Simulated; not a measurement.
# Reflectivity of rhenium

Rhenium (Re) in the hexagonal space group P6₃/mmc, a = 2.761 Å and c = 4.458 Å. The program computed the response with r²SCAN, for independent particles, on a mesh of 18 × 18 × 9 k-points. The carriers enter as a Drude term with a damping of 0.05 eV, which is set by hand. The field points along the optic axis.

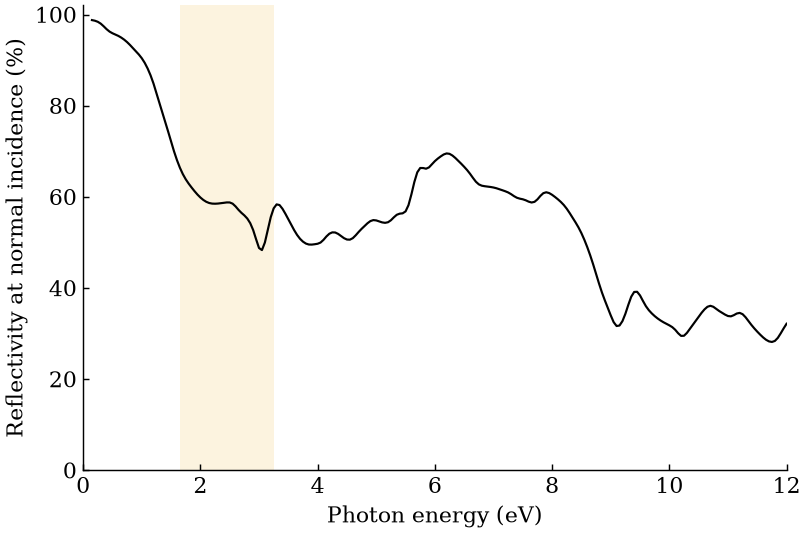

At 0.5 eV the metal reflects 96 % of the light. Within the visible range (shaded) the value runs between 48 and 66 %. The carriers alone would have a plasma energy of 8.8 eV; transitions between bands shape the curve as well.

Local fields are left out. Spin–orbit coupling, sizeable for Re, isn't included.

Measured cost: 5.5 min on 4 threads of Intel Xeon at 2.50GHz (Skylake/Cascade Lake), shared host (SCF and optical response, r2SCAN, Re, 2 atoms, k-mesh 13×13×7, cutoff 500 eV, dense mesh 18×18×9).
